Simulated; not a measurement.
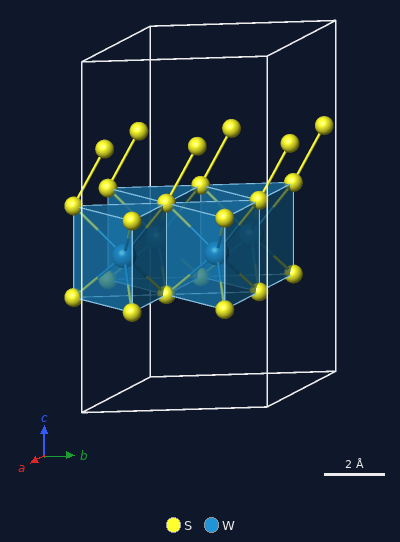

**Figure 1.** The structure (polyhedral view of the 2 × 2 repeat of the cell, with the vacuum cut short, seen slightly off an axis; polyhedra are completed across the faces of the cell).

Single-point calculation of WS3 (part 1 of 2)

The run: single-point calculation of WS3 (slab, 4 atoms in the cell). Method and program: DFT, r2SCAN, dispersion d3bj, plane waves, PAW, PAW set soft_1, spin-polarised.

The structure derives from an entry of the Crystallography Open Database. Figures and captions count atoms from 1; the log counts them from 0 in places.

## What the program printed
```
Warning: the engine holds no damping parameters fitted to this dispersion correction and functional, so the run takes those fitted to r2scan beside the three-body term, which d3bj leaves out (hamiltonian.dispersion, under Limitations)
Engine: dft, x86_64-unknown-linux-gnu
Pseudopotentials: kind: paw
Pseudopotential: S, paw, valence charge 6, recommended cutoff 500 eV (meta_gga), [file]
Pseudopotential: W, paw, valence charge 14, recommended cutoff 500 eV (meta_gga), [file]
Functional definition: r2SCAN
  parameter k0 = 0.174
  parameter k1 = 0.065
  parameter a1 = 4.9479
  exchange = r2scan_x(k0 = k0, k1 = k1, a1 = a1)
  correlation = r2scan_c
Crystal: 4 atoms, lattice volume = 161.253 Å³
Basis set: ecut = 500 eV, 4065 PW (Γ), exchange–correlation on 96×96×576 points (64 copies of the dense FFT grid, shifted against one another)
Bands: 21, of which v1, the nominal top of the filled ones, is band 16 counted from 1 (15 counted from 0)
Symmetry: 1 space group operations
k-points: 41 of 81 (time reversal used)
Non-local potential: S, projectors of the file, l = 0: 2, l = 1: 2, l = 2: 1
Non-local potential: W, projectors of the file, l = 0: 3, l = 1: 2, l = 2: 2, l = 3: 1
PAW form: soft (Blöchl's): semilocal exchange-correlation on the pseudo side does not see the compensation charge
PAW frozen core: S, regenerated for the run's functional (the file was generated under x = pbe(κ = 0.804, μ = 0.2195149727645171), c = pbe(β = 0.06672455060314922))
PAW frozen core: W, regenerated for the run's functional (the file was generated under x = pbe(κ = 0.804, μ = 0.2195149727645171), c = pbe(β = 0.06672455060314922))
PAW one-centre angular grid: S, 302 points (default); XC on 160 Gauss nodes
PAW one-centre angular grid: W, 590 points (default); XC on 160 Gauss nodes
Initial density: superposition of atomic densities (neutral atoms: chi_scale 0, normalization atom)
Starting moments: Σ|m| = 2 μB on 1 of 4 sites
Initial wavefunctions: pseudopotential atomic-orbital guess
Functional: x = r2scan, c = r2scan; τ floored in thin density (d = 2e-4 eV/Å³)
```

The run behind this (4 atoms in its input) needed 58 s (wall time) on one thread of Intel Xeon 6975P-C (Granite Rapids), with a peak memory of 0.87 GiB. Launch command: `dft run input.yaml --threads 1 --pin off --max-ram 3072MiB --backend cpu --events-out ev --progress --plain --runs-dir out`. The host was shared with other jobs. The program was a development build.
